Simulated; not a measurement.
# Electron bands of MgF₂ by PBE and HSE06

Sellaite (MgF₂) in the tetragonal space group P4₂/mnm; a = 4.625 Å and c = 3.052 Å. The same cell and path were run with PBE and HSE06. Each set has its zero at its own valence-band top.

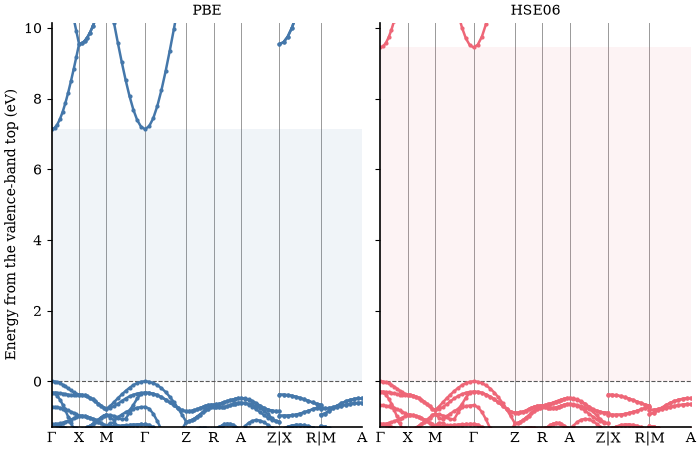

| functional | gap on the path (eV) | smallest vertical gap (eV) | valence top | conduction bottom |
| --- | --- | --- | --- | --- |
| PBE | 7.13 | 7.13 | Γ | Γ |
| HSE06 | 9.45 | 9.45 | Γ | Γ |

HSE06 gives the widest gap on this path, 9.45 eV, and PBE the narrowest, 7.13 eV: 2.32 eV apart. Both band edges stay at the same points.

Unless a measurement is named, the values are calculated.

What the underlying runs cost (SCF and bands, MgF2, 6 atoms, k-mesh 4×4×6, cutoff 420 eV), all on 1 × NVIDIA H100 80GB HBM3 (shared by up to 6 runs) with 3 threads of AMD EPYC 7R13 (Zen 3), shared host:

| level | wall time |
| --- | --- |
| PBE | 8.6 s |
| HSE06 | 88 s |
